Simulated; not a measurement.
# Formation energy and levels of the complex V_Al-V_O in Al2O3 (R-3c), part 2 of 2

Charge states of V_Al-V_O in Al2O3 (R-3c), set against the band edges. Model: a cell of 80 host atoms with 1 Al and 1 O taken out.

Place-levels on PBEsol runs: charge-transition levels and formation energies with image-charge correction and potential alignment at the atomic sites; PAW set soft_1.

So far: The starting structure; The runs of each charge state.

### Step 3. Levels against the band edges, PBEsol

A charged cell interacts with its images and the background, and its potential has another zero than the host's. place-levels removes the first by a point-charge model, screened by the static dielectric constant since the ions have relaxed around the charge, and the second by comparing potentials at atoms far from the defect.

The host is a run of the defect-free crystal in the same cutoffs, grids and k-points, so that basis and sampling errors cancel in part in the differences. The host is run in a cell of 10 atoms on a matching mesh. Its band edges are searched through the zone by a band path, so the gap is smaller than, or equal to, that on the mesh. Chemical potentials are energies per atom of Al (fcc) and O (O2 molecule), run with the same functional and cutoff.

Input file levels.point.yaml:

```yaml
host:
  run: host.point.run
states: [qm2_M1.point.run, qm1.point.run, qm1_M2.point.run, q0_M1.point.run, qp1.point.run, qp1_M2.point.run]
geometry_from:
  qm2_M1.point.run: qm2_M1.relax.run
  qm1.point.run: qm1.relax.run
  qm1_M2.point.run: qm1_M2.relax.run
  q0_M1.point.run: q0_M1.relax.run
  qp1.point.run: qp1.relax.run
  qp1_M2.point.run: qp1_M2.relax.run
  host.point.run: host.relax.run
chemical_potentials:
  Al:
    energy: -524.554572
    dataset: <sha256 of the dataset>
  O:
    energy: -558.291301
    dataset: <sha256 of the dataset>
epsilon: [3.29, 3.29, 3.26]
static_epsilon: [9.66, 9.66, 11.75]
vertical:
  - { from: qm2_M1.point.run, to: qm2_M1.point_neutral.run }
  - { from: qm1.point.run, to: qm1.point_neutral.run }
  - { from: qm1_M2.point.run, to: qm1_M2.point_neutral.run }
  - { from: qp1.point.run, to: qp1.point_neutral.run }
  - { from: qp1_M2.point.run, to: qp1_M2.point_neutral.run }
```

Run with:

```
> dft place-levels levels.point.yaml -- --threads 4 --pin off --max-ram 7536MiB
```

Log:

```text
[... repeated set-up lines and file paths are left out, and long positions are rounded to six places ...]
(+1/0) 0.283 eV above the valence edge, 5.755 eV under the conduction edge
(0/-1) 0.923 eV above the valence edge, 5.115 eV under the conduction edge
(-1/-2) 4.267 eV above the valence edge, 1.771 eV under the conduction edge
formation energy of charge +1: +12.147 eV with the Fermi level at the valence edge
formation energy of charge 0: +12.430 eV with the Fermi level at the valence edge
formation energy of charge -1: +13.353 eV with the Fermi level at the valence edge
formation energy of charge -2: +17.620 eV with the Fermi level at the valence edge
vertical -2 to 0: no energy, since no alignment is typed
  the change from vertical[0].from (qm2_M1.point.run) to vertical[0].to (qm2_M1.point_neutral.run): by its potential at epsilon [3.29, 3.29, 3.26] it stands at 0.604 0.346 0.463, with an rms radius of about 2.9 Å (1.8 1.7 1.5 Å across the planes of the cell's [...]
vertical -1 to 0: no energy, since no alignment is typed
  the change from vertical[1].from (qm1.point.run) to vertical[1].to (qm1.point_neutral.run): by its potential at epsilon [3.29, 3.29, 3.26] it stands at 0.375 0.527 0.407, with an rms radius of about 3.0 Å (1.6 1.5 2.1 Å across the planes of the cell's [...]
vertical -1 to 0: no energy, since no alignment is typed
  the change from vertical[2].from (qm1_M2.point.run) to vertical[2].to (qm1_M2.point_neutral.run): by its potential at epsilon [3.29, 3.29, 3.26] it stands at 0.702 0.248 0.478, with an rms radius of about 1.6 Å (0.9 1.0 0.9 Å across the planes of the cell's [...]
vertical +1 to 0: no energy, since no alignment is typed
  the change from vertical[3].from (qp1.point.run) to vertical[3].to (qp1.point_neutral.run): by its potential at epsilon [3.29, 3.29, 3.26] it stands at 0.375 0.511 0.383, with an rms radius of about 3.5 Å (1.9 1.9 2.3 Å across the planes of the cell's [...]
vertical +1 to 0: no energy, since no alignment is typed
  the change from vertical[4].from (qp1_M2.point.run) to vertical[4].to (qp1_M2.point_neutral.run): by its potential at epsilon [3.29, 3.29, 3.26] it stands at 0.360 0.521 0.387, with an rms radius of about 3.0 Å (1.6 1.6 2.0 Å across the planes of the cell's [...]
  edges by pbesol, gap 6.038 eV; the host is sampled to repeats of 19.09 Å
  the defect's cells are sampled to repeats of 19.09 Å, like sampling
  charge +1: -42743.6757 eV with its correction of -0.262 eV, at epsilon [9.66, 9.66, 11.75], aligned at sites: -0.4913 eV, mean over 28 atomic sites at or beyond 4.77 Å from the defect at [0.5255, 0.3520, 0.4491], with +0.000000 for the charge's moments and [...]
  states[5] (qp1_M2.point.run): levels filled in part (TS 0.004 eV): its energy is of no whole electron's
  charge 0: +0.000 eV for its dipole among its images, +0.000 omitted
  states[3] (q0_M1.point.run): levels filled in part (TS 0.005 eV): its energy is of no whole electron's
  charge -1: -42727.4591 eV with its correction of +0.640 eV, at epsilon [9.66, 9.66, 11.75], aligned at sites: -0.4109 eV, mean over 28 atomic sites at or beyond 4.77 Å from the defect at [0.5255, 0.3520, 0.4491], with +0.000000 for the charge's moments and [...]
  charge -2: -42715.6868 eV with its correction of +1.687 eV, at epsilon [9.66, 9.66, 11.75], aligned at sites: -0.3859 eV, mean over 28 atomic sites at or beyond 4.77 Å from the defect at [0.5255, 0.3520, 0.4491], with +0.000000 for the charge's moments and [...]
  charge +1: states[4] (qp1.point.run) stands 0.184 eV higher, with a moment of 0.00 μB against 2.00
  states[4] (qp1.point.run): levels filled in part (TS 0.010 eV): its energy is of no whole electron's
  charge -1: states[2] (qm1_M2.point.run) stands 2.974 eV higher, with a moment of 2.00 μB against 0.00
  states[2] (qm1_M2.point.run): levels filled in part (TS 0.004 eV): its energy is of no whole electron's
  of states[5] (qp1_M2.point.run): it parts from the run at its places by a charge that spreads by about 2 Å along one vector (1.4 Å or more is wide), by its potential at epsilon [3.29, 3.29, 3.26], taken for that of held ions (one typed too small widens it), [...]
  of states[3] (q0_M1.point.run): its displacements don't fall off away from the defect: farther atoms stand 0.03 Å off the host's places. [...]
  of states[1] (qm1.point.run): it parts from the run at its places by a charge that spreads by about 2.1 Å along one vector (1.4 Å or more is wide), by its potential at epsilon [3.29, 3.29, 3.26], taken for that of held ions (one typed too small widens it), [...]
  of states[0] (qm2_M1.point.run): it parts from the run at its places by a charge that spreads by about 1.8 Å along one vector (1.4 Å or more is wide), by its potential at epsilon [3.29, 3.29, 3.26], taken for that of held ions (one typed too small widens [...]
  of states[4] (qp1.point.run): it parts from the run at its places by a charge that spreads by about 2.3 Å along one vector (1.4 Å or more is wide), by its potential at epsilon [3.29, 3.29, 3.26], taken for that of held ions (one typed too small widens it), [...]
  of states[2] (qm1_M2.point.run): its displacements don't fall off away from the defect: farther atoms stand 0.018 Å off the host's places. [...]
  of vertical[0].from (qm2_M1.point.run): its displacements don't fall off away from the defect: farther atoms stand 0.02 Å off the host's places. [...]
  vertical[0].to (qm2_M1.point_neutral.run): levels filled in part (TS 0.005 eV): its energy is of no whole electron's
  of vertical[0].to (qm2_M1.point_neutral.run): its displacements don't fall off away from the defect: farther atoms stand 0.02 Å off the host's places. [...]
  of vertical[1].from (qm1.point.run): its displacements don't fall off away from the defect: farther atoms stand 0.032 Å off the host's places. [...]
  vertical[1].to (qm1.point_neutral.run): levels filled in part (TS 0.005 eV): its energy is of no whole electron's
  of vertical[1].to (qm1.point_neutral.run): its displacements don't fall off away from the defect: farther atoms stand 0.032 Å off the host's places. [...]
  vertical[2].from (qm1_M2.point.run): levels filled in part (TS 0.004 eV): its energy is of no whole electron's
  of vertical[2].from (qm1_M2.point.run): its displacements don't fall off away from the defect: farther atoms stand 0.018 Å off the host's places. [...]
  vertical[2].to (qm1_M2.point_neutral.run): levels filled in part (TS 0.005 eV): its energy is of no whole electron's
  of vertical[2].to (qm1_M2.point_neutral.run): its displacements don't fall off away from the defect: farther atoms stand 0.018 Å off the host's places. [...]
  vertical[3].from (qp1.point.run): levels filled in part (TS 0.010 eV): its energy is of no whole electron's
  of vertical[3].from (qp1.point.run): its displacements don't fall off away from the defect: farther atoms stand 0.029 Å off the host's places. [...]
  vertical[3].to (qp1.point_neutral.run): levels filled in part (TS 0.006 eV): its energy is of no whole electron's
  of vertical[3].to (qp1.point_neutral.run): its displacements don't fall off away from the defect: farther atoms stand 0.029 Å off the host's places. [...]
  vertical[4].from (qp1_M2.point.run): levels filled in part (TS 0.004 eV): its energy is of no whole electron's
  of vertical[4].from (qp1_M2.point.run): its displacements don't fall off away from the defect: farther atoms stand 0.029 Å off the host's places. [...]
  vertical[4].to (qp1_M2.point_neutral.run): levels filled in part (TS 0.007 eV): its energy is of no whole electron's
  of vertical[4].to (qp1_M2.point_neutral.run): its displacements don't fall off away from the defect: farther atoms stand 0.029 Å off the host's places. [...]
```

Wall time 1.1 s (4 threads of Arm Neoverse N1, shared host).

Levels between the charges placed, in eV above the valence top:

```csv
,gap (eV),(+1/0),(0/−1),(−1/−2)
PBEsol,6.04,0.28,0.92,4.27
```

Corrections by state:

```csv
charge,moment (μB),image terms and alignment (eV),band filling (eV),ε used,"over the lowest of its charge, as the program ranks them, band filling apart (eV)"
+1,2.0,-0.262,-,"principal values (9.66, 9.66, 11.75)",0.000
0,1.0,0.000,-,-,0.000
−1,0.0,0.640,-,"principal values (9.66, 9.66, 11.75)",0.000
−2,1.0,1.687,-,"principal values (9.66, 9.66, 11.75)",0.000
+1,0.0,-0.278,-,"principal values (9.66, 9.66, 11.75)",0.184
−1,2.0,0.650,-,"principal values (9.66, 9.66, 11.75)",2.974
```

The charged structures listed were also run neutral, and place-levels reads from each pair, by the potential or the spins, how wide the charge is by which they differ; that can be the carrier of either run.

```csv
charge,rms radius (Å),spread where it is widest against the cell (Å),wide from (Å),reading
+1,3.0,1.98,1.36,wide
−1,3.0,2.13,1.36,wide
−2,2.9,1.82,1.36,wide
```

The neutral runs of these pairs need not share the spin of the lowest neutral state, and very wide values only mean spread over the cell.

From the program's caveats on the states, each cut to its opening words:

- charge +1 (2 μB): it parts from the run at its places by a charge that spreads by about 2 Å along one vector (1.4 Å or more is wide), by its potential at epsilon [3.29, 3.29, [...]
- charge +1 (2 μB), +1: its displacements don't fall off away from the defect: farther atoms stand 0.029 Å off the host's places
- charge 0 (1 μB): its displacements don't fall off away from the defect: farther atoms stand 0.03 Å off the host's places
- charge −1: it parts from the run at its places by a charge that spreads by about 2.1 Å along one vector (1.4 Å or more is wide), by its potential at epsilon [3.29, 3.29, [...]
- charge −1: its displacements don't fall off away from the defect: farther atoms stand 0.032 Å off the host's places
- charge −2 (1 μB): it parts from the run at its places by a charge that spreads by about 1.8 Å along one vector (1.4 Å or more is wide), by its potential at epsilon [3.29, 3.29, [...]
- charge −2 (1 μB): its displacements don't fall off away from the defect: farther atoms stand 0.02 Å off the host's places
- charge +1: it parts from the run at its places by a charge that spreads by about 2.3 Å along one vector (1.4 Å or more is wide), by its potential at epsilon [3.29, 3.29, [...]
- charge −1 (2 μB): its displacements don't fall off away from the defect: farther atoms stand 0.018 Å off the host's places
- charge −1 (2 μB): its moments are held at its close (magnetization.spin_locking), by a field of 1.316 eV a Bohr magneton, and its energy and levels are of the state that this [...]

The host's formation energy from the elements is -3.093 eV per atom; it sets how far the chemical potentials can move.

Limit set by the element alone; other compounds of these elements are not counted. Chemical potentials from the elements' reference states: Al 0.00 eV, O -5.15 eV. Formation energy by charge state (Al-rich; gap 6.04 eV):

```csv
charge,at valence top (eV),at conduction bottom (eV),correction included (eV)
+1,6.99,13.03,-0.26
0,7.28,7.28,0.00
−1,8.20,2.16,0.64
−2,12.47,0.39,1.69
```

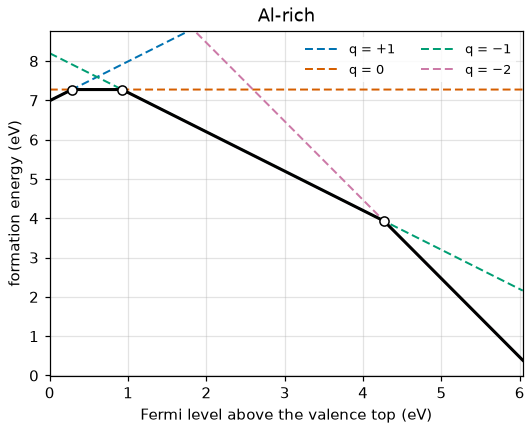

Formation energy against Fermi level; the thick line follows the lowest charge state and circles mark the transition levels.

Limit set by the element alone; other compounds of these elements are not counted. Chemical potentials from the elements' reference states: O 0.00 eV, Al -7.73 eV. Formation energy by charge state (O-rich; gap 6.04 eV):

```csv
charge,at valence top (eV),at conduction bottom (eV),correction included (eV)
+1,4.41,10.45,-0.26
0,4.70,4.70,0.00
−1,5.62,-0.42,0.64
−2,9.89,-2.19,1.69
```

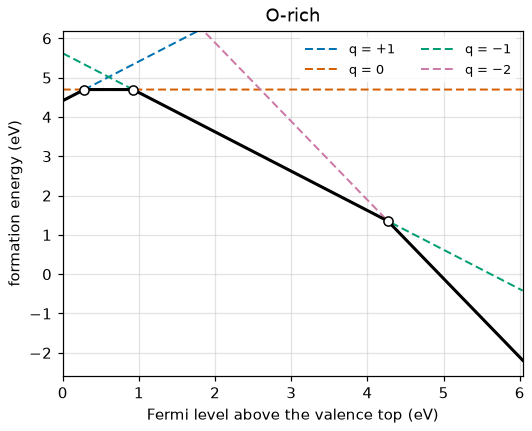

Formation energy against Fermi level; the thick line follows the lowest charge state and circles mark the transition levels.

### Step 4. Effect of the sampling

The relaxations' own energies give the levels at their sampling, for comparison.

Input file levels.relax_mesh.yaml:

```yaml
host:
  run: host.relax.run
states: [qm2_M1.relax.run, qm1.relax.run, qm1_M2.relax.run, q0_M1.relax.run, qp1.relax.run, qp1_M2.relax.run]
chemical_potentials:
  Al:
    energy: -524.554572
    dataset: <sha256 of the dataset>
  O:
    energy: -558.291301
    dataset: <sha256 of the dataset>
```

Run with:

```
> dft place-levels levels.relax_mesh.yaml -- --threads 4 --pin off --max-ram 7536MiB
```

Log:

```text
(+1/0) 0.263 eV above the valence edge, 5.773 eV under the conduction edge
(0/-1) 0.969 eV above the valence edge, 5.068 eV under the conduction edge
(-1/-2) 4.203 eV above the valence edge, 1.834 eV under the conduction edge
formation energy of charge +1: +12.113 eV with the Fermi level at the valence edge
formation energy of charge 0: +12.376 eV with the Fermi level at the valence edge
formation energy of charge -1: +13.345 eV with the Fermi level at the valence edge
formation energy of charge -2: +17.547 eV with the Fermi level at the valence edge
  edges by pbesol, gap 6.036 eV; the host is sampled to repeats of 9.55 Å
[... the lines on each state left out ...]
```

Run time: 0.29 s. Hardware: 4 threads.

Levels between neighbouring charges, in eV above the valence top:

```csv
,gap (eV),(+1/0),(0/−1),(−1/−2)
"one point at (¼, ¼, ¼)",6.04,0.26,0.97,4.20
a 2×2×2 shifted mesh,6.04,0.28,0.92,4.27
```

Going from one point at (¼, ¼, ¼) to a 2×2×2 shifted mesh moves the levels that carry no band-filling term by up to 0.06 eV and formation energies against the elements by up to 0.07 eV.

### Step 5. What came out

| Item | Value |
| --- | --- |
| gap of the host | 6.04 eV (PBEsol) |
| level (plus 1/0) | 0.28 eV above the valence top |
| level (0/minus 1) | 0.92 eV above the valence top |
| level (minus 1/minus 2) | 4.27 eV above the valence top |
| lowest of the charges placed, just above the valence top (0.02 eV) | +1 |
| lowest of the charges placed, just below the conduction bottom (0.02 eV) | −2 |
| lowest formation energy at mid-gap of the charges run, Al-rich | 5.18 eV |
| lowest formation energy at mid-gap of the charges run, O-rich | 2.60 eV |

In words: Of the charges placed (−2, −1, 0 and +1), the lowest changes at 0.28 eV (+1/0), 0.92 eV (0/−1) and 4.27 eV (−1/−2) above the valence top, in a gap of 6.04 eV. Charges above +1 and below −2 were not placed, so these runs say nothing of levels that involve them. States placed: +1 at 2 μB and 0 μB; 0 at 1 μB; −1 at 0 μB and 2 μB; −2 at 1 μB. Other spin states or structures, where not listed, weren't placed. Corrections reach 1.7 eV, so the cell is small for these charges and their levels are rough. Going from one point at (¼, ¼, ¼) to a 2×2×2 shifted mesh moves the levels that carry no band-filling term by up to 0.06 eV and formation energies against the elements by up to 0.07 eV. Keep in mind: PBEsol makes the gap too small and tends to spread out bound carriers; where a gas molecule sets a chemical potential or the host's formation energy, its binding is uncorrected.

Comparison with the measured values:

| quantity | measured | PBEsol |
| --- | --- | --- |
| band gap (least gap of the host; the measured gap is an optical one, which needn't be the least gap) (eV) | 8.7 | 6.04 (-2.66 eV) |

Measured values from pmc:5906618 (2018).

Verdict: The band gap is off by -2.66 eV: a clear miss. Local and semilocal functionals usually give gaps below the measured ones. An optical gap can lie under the band gap by the exciton's binding. Zero-point and thermal motion shift the measured gap.

[Logs are printed without paths, hosts, clocks, repeated set-up lines and the standing remarks that a program may print on its own settings, such as how far it seeks lower states.]

[Hosts, paths, dates, database ids (printed as entryN), source tags and the programs' standing remarks are cut or masked in the printed files.]

[Where a table of states has a column of steps, it counts the stored structures, which are thinned; the runs took as many ionic steps or more.]

[A defect's name tells the site on which it was built; relaxed atoms can leave that site.]

[For some hosts the program warned that the k-mesh of the response run may be too coarse for force constants and the static dielectric constant; such warnings are not shown here.]
